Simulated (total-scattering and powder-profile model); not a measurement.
# Distances between atoms in BeSe: the function G(r)

BeSe in the cubic space group F4̄3m, with a = 5.070 Å. G(r) = 4πr(ρ(r) − ρ₀) was simulated for X-rays from the atoms' positions and thermal motion, cut at Q = 18 Å⁻¹ as a measurement would be.

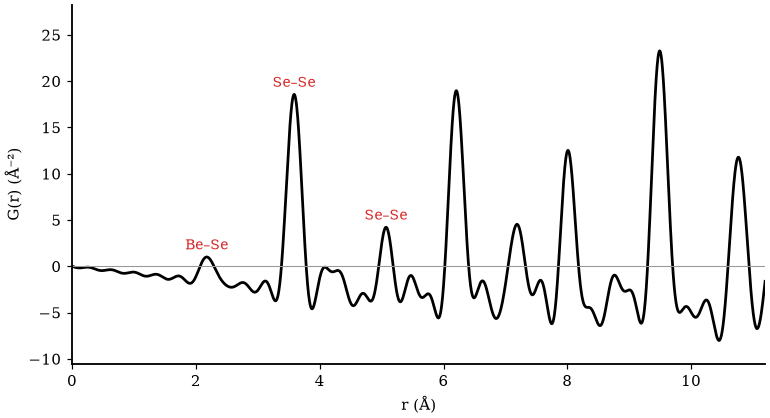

The first peak, at 2.18 Å, comes from Be–Se pairs: in the structure Be has four Se neighbours at 2.20 Å. Next come Be–Be pairs at 3.58 Å and Se–Se pairs at 3.58 Å. With X-rays a pair counts by the product of its electrons: Se–Se weighs 72 times as much as Be–Be. Below the first distance there are no pairs, so G(r) falls along −4πρ₀r, here with ρ₀ = 0.061 atoms/Å³; the ripples on that line and between the peaks come from the cut at Q = 18 Å⁻¹.

| pair | distance (Å) | neighbours per first atom |
| --- | --- | --- |
| Be–Se | 2.20 | 4 |
| Be–Be | 3.58 | 12 |
| Se–Se | 3.58 | 12 |
| Be–Se | 4.20 | 12 |
| Be–Be | 5.07 | 6 |
| Se–Se | 5.07 | 6 |
| Be–Se | 5.52 | 12 |
